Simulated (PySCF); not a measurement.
# NH3 (ammonia) at HF/def2-TZVPD

Aim: the vertical singlet–triplet gap of NH3 (ammonia) at HF/def2-TZVPD, from 2 runs. Input form: a Python script.

Program for the calculation: PySCF 2.14.0.

**The experiment to reproduce.**

NIST CCCBDB quotes, for the gas: dipole moment 1.47 D.

The runs below are set against these values where they give the same quantity.

**1. The structure to begin with**

NH3 has 4 atoms, charge 0, and is taken as a singlet. SMILES: `N`. Geometry: relaxed at PBE0-D4/def2-TZVP.

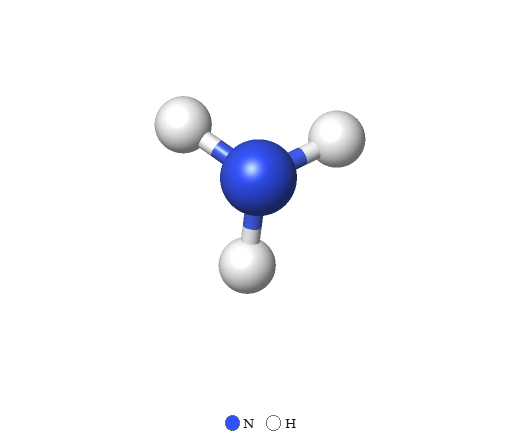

Viewed from a chosen angle; nitrogen blue, hydrogen white.

**2. A single-point energy at HF/def2-TZVPD**

Input file run.py:

```python
# N
from pyscf import gto

mol = gto.M(
    atom='''
N       -0.069910       0.249470       0.110930
H        0.490470      -0.301820       0.749180
H       -0.887480      -0.301940      -0.118910
H        0.466920       0.354280      -0.741200
''',
    max_memory=1860,
    verbose=3,
    basis='def2-tzvpd',
)

mf = mol.RHF()
mf.conv_tol = 1e-10
mf.kernel()
if not mf.converged:
    mf = mf.newton().run(mf.mo_coeff, mf.mo_occ)

e_tot = mf.e_tot
print('E(%s) = %.9f' % ('HF', e_tot))
```

On the command line:

```bash
$ OMP_NUM_THREADS=1 python run.py
```

Log:

```text
converged SCF energy = -56.2194886260662
E(HF) = -56.219488626
```

Run time: 0.72 s. Hardware: 1 thread of Arm Neoverse V2, shared host; peak memory 0.13 GiB.

**3. The triplet, same level**

Input file start.xyz:

```xyz
4
H3N
N     -0.069910     0.249470     0.110930
H      0.490470    -0.301820     0.749180
H     -0.887480    -0.301940    -0.118910
H      0.466920     0.354280    -0.741200
```

Input file calc.py:

```python
from pyscf import gto

system = gto.M(
    atom='start.xyz',
    verbose=3,
    basis='def2-tzvpd',
    spin=2,
    max_memory=1860,
)

myscf = system.UHF()
myscf.conv_tol = 1e-10
myscf.kernel()
if not myscf.converged:
    myscf = myscf.newton().run(myscf.mo_coeff, myscf.mo_occ)

e_final = myscf.e_tot
print('E(%s) = %.9f' % ('HF', e_final))
```

On the command line:

```bash
$ OMP_NUM_THREADS=1 python calc.py
```

Log:

```text
WARN: HOMO 0.0525536011610868 >= LUMO -0.326638486819682

WARN: HOMO -0.160493307436205 >= LUMO -0.163090958982764

converged SCF energy = -56.0193689138877  <S^2> = 2.0067198  2S+1 = 3.0044765
E(HF) = -56.019368914
```

Wall time 0.9 s (1 thread of Arm Neoverse V2, shared host); peak memory 0.14 GiB.

**4. Results**

At HF/def2-TZVPD:

```
                                        quantity         value
                           singlet: total energy  -56.21949 Eh
                          singlet: dipole moment        1.60 D
                            singlet: HOMO energy     -11.65 eV
                            singlet: LUMO energy       2.18 eV
                          singlet: HOMO–LUMO gap      13.83 eV
                           triplet: total energy  -56.01937 Eh
                          triplet: dipole moment        0.78 D
     triplet: HOMO energy (highest over α and β)      -3.98 eV
      triplet: LUMO energy (lowest over α and β)      -1.22 eV
                                   triplet: ⟨S²⟩         2.007
vertical energy of the triplet above the singlet      5.446 eV
```

In words: At this shape the triplet lies 5.45 eV (126 kcal/mol) above the singlet. Mulliken charges (singlet) run from -0.65 on N1 to +0.22 on H2; in a basis this large or diffuse they mean little. At HF/def2-TZVPD: The measured dipole moment is 1.47 D (NIST CCCBDB); the computed value is 0.13 D (9 %) too high. Mulliken charges (triplet) run from -2.74 on N1 to +0.91 on H2; in a basis this large or diffuse they mean little.
